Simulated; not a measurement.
## Run report: Hf4N4F, geometry relaxation (part 1 of 3)

Hf4N4F (slab, 9 atoms in the cell), computed with DFT PBEsol, scalar-relativistic, plane waves, PAW, no spin polarisation.

The structure derives from an entry of the Crystallography Open Database. The input holds or restrains some coordinates. It belongs to a series of runs on one base structure; here: F over the place (0/6, 1/6) of the surface cell, its height relaxed.

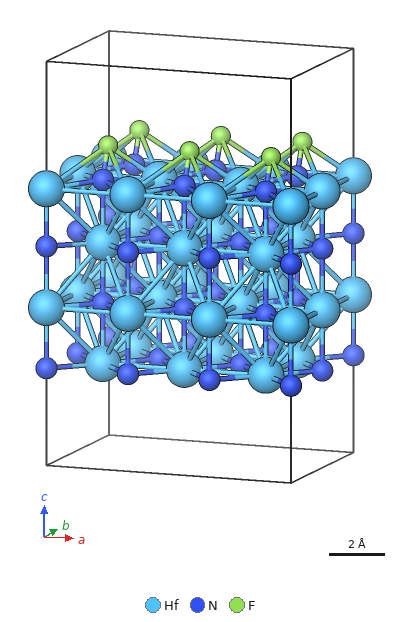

**Figure 1.** The structure as given in the input (ball-and-stick view of the 3 × 2 repeat of the cell, with the vacuum cut short, seen slightly off an axis). An atom can appear more than once, as a periodic image.

The input:
```yaml
crystal:
  lattice:
    - [3.1830776025, 0.0, 0.0]
    - [0.0, 3.1830776025, 0.0]
    - [0.0, 0.0, 25.7523272733]
  atoms:
    - { symbol: Hf, position: [0.5, 0.5, 0.330067256] }
    - { symbol: "N", position: [0.0, 0.0, 0.330067256] }
    - { symbol: Hf, position: [0.0, 0.0, 0.4174681241] }
    - { symbol: "N", position: [0.5, 0.5, 0.4174681241] }
    - { symbol: Hf, position: [0.5, 0.5, 0.5047187382] }
    - { symbol: "N", position: [0.0, 0.0, 0.5058135832] }
    - { symbol: Hf, position: [0.0, 0.0, 0.5887746983] }
    - { symbol: "N", position: [0.5, 0.5, 0.5949915594] }
    - { symbol: F, position: [0.5, 0.6666666667, 0.6408126608] }
basis:
  ecutwfc: 420
kpoints:
  mp_grid: { grid: [9, 9, 1] }
hamiltonian:
  xc: pbesol
scf:
  occupations: { method: gaussian, width: 0.1 }
output:
  forces: true
  eigenvalues: true
  write_density: true
  write_potential: true
  elf: true
  volumetric_format: npy
relax:
  adjacent_minimum: "off"
  f_tol: 0.02
  max_steps: 25
  constraints: [{ sites: [0, 1, 2, 3, 4, 5, 6, 7] }, { site: 8, fix: xy }]
efield:
  axis: 3
  dipole_correction: true
  ramp_width: 0.04
```

Hardware: 2 threads of Arm Neoverse V2, 24 GiB of memory available, shared host.

Command:
```bash
dft run input.yaml --threads 2 --pin off --max-ram 5120MiB --backend cpu --events-out ev --progress --plain --runs-dir out
```

The program's output:
```
Engine: dft, aarch64-unknown-linux-gnu
Pseudopotentials: kind: paw
Pseudopotential: Hf, paw, valence charge 26, recommended cutoff 420 eV (normal), Hf.paw
Pseudopotential: N, paw, valence charge 5, recommended cutoff 420 eV (normal), N.paw
Pseudopotential: F, paw, valence charge 7, recommended cutoff 420 eV (normal), F.paw
Functional definition: PBEsol
  exchange = pbesol_x
  correlation = pbesol_c
Crystal: 9 atoms, lattice volume = 260.922 Å³
Basis set: ecut = 420 eV, 5135 PW (Γ), exchange–correlation on 48×48×360 points (8 copies of the dense FFT grid, shifted against one another)
Bands: 79, of which v1, the nominal top of the filled ones, is band 66 counted from 1 (65 counted from 0)
Symmetry: 2 space group operations
Space group: Pm (ITA 6), of the structure as read, at distance tolerance 6.4e-5 Å
k-points: 25 of 81 (time reversal used)
Non-local potential: Hf, projectors of the file, l = 0: 3, l = 1: 2, l = 2: 2, l = 3: 3
Non-local potential: N, projectors of the file, l = 0: 2, l = 1: 2, l = 2: 1
Non-local potential: F, projectors of the file, l = 0: 2, l = 1: 2, l = 2: 1
PAW form: soft (Blöchl's): semilocal exchange-correlation on the pseudo side does not see the compensation charge
PAW frozen core: Hf, regenerated for the run's functional, and the local potential with it (the file was generated under x = pbe(κ = 0.804, μ = 0.2195149727645171), c = pbe(β = 0.06672455060314922))
PAW frozen core: N, regenerated for the run's functional, and the local potential with it (the file was generated under x = pbe(κ = 0.804, μ = 0.2195149727645171), c = pbe(β = 0.06672455060314922))
PAW frozen core: F, regenerated for the run's functional, and the local potential with it (the file was generated under x = pbe(κ = 0.804, μ = 0.2195149727645171), c = pbe(β = 0.06672455060314922))
PAW one-centre angular grid: Hf, 590 points (default); XC on 64 Gauss nodes
PAW one-centre angular grid: N, 110 points (default); XC on 64 Gauss nodes
PAW one-centre angular grid: F, 110 points (default); XC on 64 Gauss nodes
Initial density: superposition of atomic densities (neutral atoms: chi_scale 0, normalization atom), corrected by the library's trained network
Initial wavefunctions: pseudopotential atomic-orbital guess
Functional: x = pbesol(κ = 0.804, μ = 0.12345679012345678), c = pbesol(β = 0.046)
SCF iter   1: F=—  HF=-64714.643786 eV  |F-HF|=—  |Δ(HF+E_count)|=         —  Δρ=1.61e-2  dr2=2.06e1  ethr=1.77e-3  p=0.100 e·Å  D=6.97e-2 V/Å  ΔV_dip=-1.79 eV  dr2_dipole=9.82e0  V_vac-E_F(+/−)=1.76/3.55 eV  ⟨swp⟩=6.6  Hψ=8237  notcnv=0  defer=6
efield: sawtooth ramp at fractional position 0.9654 (placed from the atoms, in the widest stretch of the axis that holds none; the zero of the levels goes with the place), width 0.0400; the density the first Hamiltonian is built on has a dipole p = 0.100 e·Å; the dipole correction subtracts the counter field D = 6.97e-2 V/Å, which shifts the + side's vacuum level by -1.79 eV against the − side's; the planar-averaged density in the ramp window peaks in size at 3.0e-5 e/Å³
preconditioner: auto → LDOS  [metal: Δε(μ)=0.006 eV  Ē_g=17.699 eV  σ=0.100 eV  W_gap=0.03  n_scr=62 (ndim 8)  ℏωp=25.5 eV  f_vac=0.591  D(μ)=2.86/eV (n_scr^D=10)  β→1.0]
SCF iter   2: F=—  HF=-64714.177785 eV  |F-HF|=—  |Δ(HF+E_count)|=   4.66e-1  Δρ=1.05e-2  dr2=2.90e0  ethr=1.77e-3  p=-0.064 e·Å  D=-4.44e-2 V/Å  ΔV_dip=1.14 eV  dr2_dipole=1.82e0  V_vac-E_F(+/−)=2.82/1.67 eV  ⟨swp⟩=3.2  Hψ=2872  notcnv=0  defer=162
SCF iter   3: F=—  HF=-64714.015430 eV  |F-HF|=—  |Δ(HF+E_count)|=   1.62e-1  Δρ=1.99e-3  dr2=3.09e-2  ethr=1.77e-3  p=-0.009 e·Å  D=-6.31e-3 V/Å  ΔV_dip=0.16 eV  dr2_dipole=1.32e-3  V_vac-E_F(+/−)=2.73/2.57 eV  ⟨swp⟩=2.3  Hψ=2692  notcnv=0  defer=156
SCF iter   4: F=—  HF=-64714.019772 eV  |F-HF|=—  |Δ(HF+E_count)|=   4.34e-3  Δρ=1.04e-3  dr2=1.03e-2  ethr=2.36e-5  p=-0.003 e·Å  D=-2.37e-3 V/Å  ΔV_dip=0.06 eV  dr2_dipole=2.36e-3  V_vac-E_F(+/−)=2.72/2.66 eV  ⟨swp⟩=2.2  Hψ=3521  notcnv=0  defer=156
SCF iter   5: F=—  HF=-64714.018194 eV  |F-HF|=—  |Δ(HF+E_count)|=   1.58e-3  Δρ=4.74e-4  dr2=5.43e-3  ethr=7.84e-6  p=0.002 e·Å  D=1.32e-3 V/Å  ΔV_dip=-0.03 eV  dr2_dipole=3.05e-3  V_vac-E_F(+/−)=2.72/2.75 eV  ⟨swp⟩=2.2  Hψ=3497  notcnv=0  defer=156
SCF iter   6: F=—  HF=-64714.018049 eV  |F-HF|=—  |Δ(HF+E_count)|=   1.45e-4  Δρ=3.63e-4  dr2=7.50e-4  ethr=4.14e-6  p=0.009 e·Å  D=6.10e-3 V/Å  ΔV_dip=-0.16 eV  dr2_dipole=9.35e-5  V_vac-E_F(+/−)=2.71/2.87 eV  ⟨swp⟩=2.1  Hψ=3638  notcnv=0  defer=156
SCF iter   7: F=—  HF=-64714.017972 eV  |F-HF|=—  |Δ(HF+E_count)|=   7.67e-5  Δρ=1.35e-4  dr2=1.90e-4  ethr=5.73e-7  p=0.012 e·Å  D=8.12e-3 V/Å  ΔV_dip=-0.21 eV  dr2_dipole=4.00e-7  V_vac-E_F(+/−)=2.71/2.92 eV  ⟨swp⟩=3.0  Hψ=3935  notcnv=0  defer=156
SCF iter   8: F=—  HF=-64714.018059 eV  |F-HF|=—  |Δ(HF+E_count)|=   8.71e-5  Δρ=7.76e-5  dr2=9.70e-5  ethr=1.45e-7  p=0.016 e·Å  D=1.08e-2 V/Å  ΔV_dip=-0.28 eV  dr2_dipole=2.47e-5  V_vac-E_F(+/−)=2.70/2.98 eV  ⟨swp⟩=2.6  Hψ=3005  notcnv=0  defer=156
SCF iter   9: F=—  HF=-64714.018076 eV  |F-HF|=—  |Δ(HF+E_count)|=   1.63e-5  Δρ=4.01e-5  dr2=2.43e-5  ethr=7.40e-8  p=0.016 e·Å  D=1.14e-2 V/Å  ΔV_dip=-0.29 eV  dr2_dipole=7.37e-6  V_vac-E_F(+/−)=2.70/2.99 eV  ⟨swp⟩=2.2  Hψ=3138  notcnv=0  defer=156
iter 10 did not close the SCF: its close was put off until two iterations running show no level that it waits for move by more than its bar (scf_convergence_deferred on its scf_iter line)
SCF iter  10: F=-64714.018080 eV  HF=-64714.018080 eV  |F-HF|=2.40e-7  |Δ(HF+E_count)|=   4.24e-6  Δρ=1.54e-5  dr2=1.28e-6  ethr=7.63e-9  p=0.017 e·Å  D=1.15e-2 V/Å  ΔV_dip=-0.30 eV  dr2_dipole=2.09e-7  V_vac-E_F(+/−)=2.70/3.00 eV  ⟨swp⟩=25.5  Hψ=26060  notcnv=0
iter 11 did not close the SCF: its close was put off until two iterations running show no level that it waits for move by more than its bar (scf_convergence_deferred on its scf_iter line)
SCF iter  11: F=-64714.018081 eV  HF=-64714.018081 eV  |F-HF|=1.43e-7  |Δ(HF+E_count)|=   1.22e-6  Δρ=6.99e-6  dr2=1.95e-7  ethr=9.78e-10  p=0.017 e·Å  D=1.16e-2 V/Å  ΔV_dip=-0.30 eV  dr2_dipole=4.86e-8  V_vac-E_F(+/−)=2.70/3.00 eV  ⟨swp⟩=13.6  Hψ=20146  notcnv=0
SCF iter  12: F=-64714.018081 eV  HF=-64714.018081 eV  |F-HF|=3.56e-8  |Δ(HF+E_count)|=   2.90e-7  Δρ=2.05e-6  dr2=2.97e-8  ethr=1.49e-10  p=0.017 e·Å  D=1.16e-2 V/Å  ΔV_dip=-0.30 eV  dr2_dipole=1.16e-8  V_vac-E_F(+/−)=2.70/3.00 eV  ⟨swp⟩=12.4  Hψ=18834  notcnv=0
SCF 1 converged in 12 iterations: F = -64714.018081 eV  dr2 = 2.97e-8
  greatest PAW one-centre occupation: 0.998 electrons in one spin orbital (limit 2), on the Hf atom at site 6 (counted from 0), in its partial waves of l = 3
relax step   1: F+E_penalty+E_count = -64714.01808130 eV  Δ(F+E_penalty+E_count) = +0.000e0 eV  max|allowed force component| = 1.128e1 eV/Å  Δτ_max = 0.0000 Å  (12 SCF iters, dr2 threshold 1.00e-5 eV, accepted)
Initial density: handed on by an earlier stage of this run
Initial wavefunctions: those handed on with the density
iter 1 solved again at ethr=2.50e-3 eV; its pass at ethr=3.10e-3 eV (dr2=3.28e0 eV) is discarded
SCF iter   1: F=—  HF=-64715.668162 eV  |F-HF|=—  |Δ(HF+E_count)|=         —  Δρ=1.77e-2  dr2=3.55e0  ethr=2.50e-3  p=0.017 e·Å  D=1.16e-2 V/Å  ΔV_dip=-0.30 eV  dr2_dipole=1.63e0  V_vac-E_F(+/−)=2.84/3.14 eV  ⟨swp⟩=1.0  Hψ=6910  notcnv=0  defer=89
efield: sawtooth ramp at fractional position 0.9654 (handed on by an earlier solve), width 0.0400; the density the first Hamiltonian is built on has a dipole p = 0.017 e·Å; the dipole correction subtracts the counter field D = 1.16e-2 V/Å, which shifts the + side's vacuum level by -0.30 eV against the − side's; the planar-averaged density in the ramp window peaks in size at 2.5e-6 e/Å³
preconditioner: auto → LDOS  [metal: Δε(μ)=0.042 eV  Ē_g=17.603 eV  σ=0.100 eV  W_gap=0.23  n_scr=62 (ndim 8)  ℏωp=25.5 eV  f_vac=0.587  D(μ)=3.87/eV (n_scr^D=12)  β→1.0]
SCF iter   2: F=—  HF=-64715.471129 eV  |F-HF|=—  |Δ(HF+E_count)|=   1.97e-1  Δρ=5.47e-3  dr2=6.76e-2  ethr=2.50e-3  p=-0.040 e·Å  D=-2.78e-2 V/Å  ΔV_dip=0.72 eV  dr2_dipole=2.04e-4  V_vac-E_F(+/−)=3.73/3.02 eV  ⟨swp⟩=3.2  Hψ=2618  notcnv=0  defer=99
SCF iter   3: F=—  HF=-64715.478351 eV  |F-HF|=—  |Δ(HF+E_count)|=   7.22e-3  Δρ=2.02e-3  dr2=1.05e-2  ethr=5.16e-5  p=-0.037 e·Å  D=-2.58e-2 V/Å  ΔV_dip=0.66 eV  dr2_dipole=4.97e-4  V_vac-E_F(+/−)=3.68/3.02 eV  ⟨swp⟩=3.0  Hψ=4361  notcnv=0  defer=185
SCF iter   4: F=—  HF=-64715.474404 eV  |F-HF|=—  |Δ(HF+E_count)|=   3.95e-3  Δρ=5.31e-4  dr2=1.12e-3  ethr=7.99e-6  p=-0.038 e·Å  D=-2.64e-2 V/Å  ΔV_dip=0.68 eV  dr2_dipole=3.48e-4  V_vac-E_F(+/−)=3.69/3.01 eV  ⟨swp⟩=2.9  Hψ=3821  notcnv=0  defer=187
SCF iter   5: F=—  HF=-64715.474004 eV  |F-HF|=—  |Δ(HF+E_count)|=   4.00e-4  Δρ=1.56e-4  dr2=9.30e-5  ethr=8.55e-7  p=-0.038 e·Å  D=-2.65e-2 V/Å  ΔV_dip=0.68 eV  dr2_dipole=1.34e-5  V_vac-E_F(+/−)=3.69/3.00 eV  ⟨swp⟩=2.8  Hψ=3683  notcnv=0  defer=187
SCF iter   6: F=-64715.474101 eV  HF=-64715.474092 eV  |F-HF|=9.28e-6  |Δ(HF+E_count)|=   8.81e-5  Δρ=5.87e-5  dr2=1.23e-5  ethr=7.10e-8  p=-0.038 e·Å  D=-2.65e-2 V/Å  ΔV_dip=0.68 eV  dr2_dipole=3.20e-6  V_vac-E_F(+/−)=3.68/3.00 eV  ⟨swp⟩=25.5  Hψ=28192  notcnv=0
SCF 2 converged in 6 iterations: F = -64715.474101 eV  dr2 = 1.23e-5
relax step   2: F+E_penalty+E_count = -64715.47410111 eV  Δ(F+E_penalty+E_count) = -1.456e0 eV  max|allowed force component| = 8.063e0 eV/Å  Δτ_max = 0.1540 Å  (6 SCF iters, dr2 threshold 1.00e-4 eV, accepted)
SCF iter   1: F=—  HF=-64717.297410 eV  |F-HF|=—  |Δ(HF+E_count)|=         —  Δρ=2.68e-2  dr2=8.35e0  ethr=3.10e-3  p=-0.038 e·Å  D=-2.65e-2 V/Å  ΔV_dip=0.68 eV  dr2_dipole=3.82e0  V_vac-E_F(+/−)=3.88/3.19 eV  ⟨swp⟩=3.8  Hψ=4447  notcnv=0  defer=106
efield: sawtooth ramp at fractional position 0.9654 (handed on by an earlier solve), width 0.0400; the density the first Hamiltonian is built on has a dipole p = -0.038 e·Å; the dipole correction subtracts the counter field D = -2.65e-2 V/Å, which shifts the + side's vacuum level by +0.68 eV against the − side's; the planar-averaged density in the ramp window peaks in size at 1.9e-6 e/Å³
preconditioner: auto → LDOS  [metal: Δε(μ)=0.023 eV  Ē_g=17.508 eV  σ=0.100 eV  W_gap=0.13  n_scr=62 (ndim 8)  ℏωp=25.5 eV  f_vac=0.584  D(μ)=3.25/eV (n_scr^D=12)  β→1.0]
SCF iter   2: F=—  HF=-64716.806741 eV  |F-HF|=—  |Δ(HF+E_count)|=   4.91e-1  Δρ=2.04e-2  dr2=2.33e0  ethr=3.10e-3  p=-0.207 e·Å  D=-1.43e-1 V/Å  ΔV_dip=3.69 eV  dr2_dipole=9.88e-1  V_vac-E_F(+/−)=6.41/2.71 eV  ⟨swp⟩=2.9  Hψ=2953  notcnv=0  defer=183
SCF iter   3: F=—  HF=-64716.742395 eV  |F-HF|=—  |Δ(HF+E_count)|=   6.43e-2  Δρ=4.40e-3  dr2=1.81e-1  ethr=1.78e-3  p=-0.152 e·Å  D=-1.05e-1 V/Å  ΔV_dip=2.71 eV  dr2_dipole=8.46e-2  V_vac-E_F(+/−)=5.67/2.96 eV  ⟨swp⟩=2.2  Hψ=2910  notcnv=0  defer=182
SCF iter   4: F=—  HF=-64716.729764 eV  |F-HF|=—  |Δ(HF+E_count)|=   1.26e-2  Δρ=1.15e-3  dr2=1.25e-2  ethr=1.38e-4  p=-0.163 e·Å  D=-1.13e-1 V/Å  ΔV_dip=2.92 eV  dr2_dipole=4.63e-3  V_vac-E_F(+/−)=5.84/2.93 eV  ⟨swp⟩=2.1  Hψ=3266  notcnv=0  defer=182
SCF iter   5: F=—  HF=-64716.729633 eV  |F-HF|=—  |Δ(HF+E_count)|=   1.31e-4  Δρ=3.50e-4  dr2=1.17e-3  ethr=9.57e-6  p=-0.167 e·Å  D=-1.16e-1 V/Å  ΔV_dip=2.98 eV  dr2_dipole=5.32e-4  V_vac-E_F(+/−)=5.90/2.92 eV  ⟨swp⟩=2.0  Hψ=2768  notcnv=0  defer=182
SCF iter   6: F=—  HF=-64716.729725 eV  |F-HF|=—  |Δ(HF+E_count)|=   9.18e-5  Δρ=1.52e-4  dr2=2.83e-4  ethr=8.91e-7  p=-0.167 e·Å  D=-1.16e-1 V/Å  ΔV_dip=2.98 eV  dr2_dipole=9.91e-5  V_vac-E_F(+/−)=5.90/2.92 eV  ⟨swp⟩=3.0  Hψ=3219  notcnv=0  defer=182
SCF iter   7: F=—  HF=-64716.729858 eV  |F-HF|=—  |Δ(HF+E_count)|=   1.33e-4  Δρ=6.75e-5  dr2=3.65e-5  ethr=2.16e-7  p=-0.167 e·Å  D=-1.16e-1 V/Å  ΔV_dip=2.98 eV  dr2_dipole=5.33e-6  V_vac-E_F(+/−)=5.90/2.92 eV  ⟨swp⟩=2.0  Hψ=2713  notcnv=0  defer=182
SCF iter   8: F=-64716.729876 eV  HF=-64716.729889 eV  |F-HF|=1.32e-5  |Δ(HF+E_count)|=   3.09e-5  Δρ=2.61e-5  dr2=1.40e-5  ethr=2.79e-8  p=-0.167 e·Å  D=-1.16e-1 V/Å  ΔV_dip=2.98 eV  dr2_dipole=4.85e-6  V_vac-E_F(+/−)=5.90/2.92 eV  ⟨swp⟩=25.0  Hψ=28522  notcnv=0
SCF 3 converged in 8 iterations: F = -64716.729876 eV  dr2 = 1.40e-5
relax step   3: F+E_penalty+E_count = -64716.72987562 eV  Δ(F+E_penalty+E_count) = -1.256e0 eV  max|allowed force component| = 4.722e0 eV/Å  Δτ_max = 0.1950 Å  (8 SCF iters, dr2 threshold 1.00e-4 eV, accepted)
```

Cost: the PBEsol relaxation behind this (9 atoms in its input) took 4.3 min of wall time on 2 threads of Arm Neoverse V2. The machine was shared with other jobs. The program was a development build.
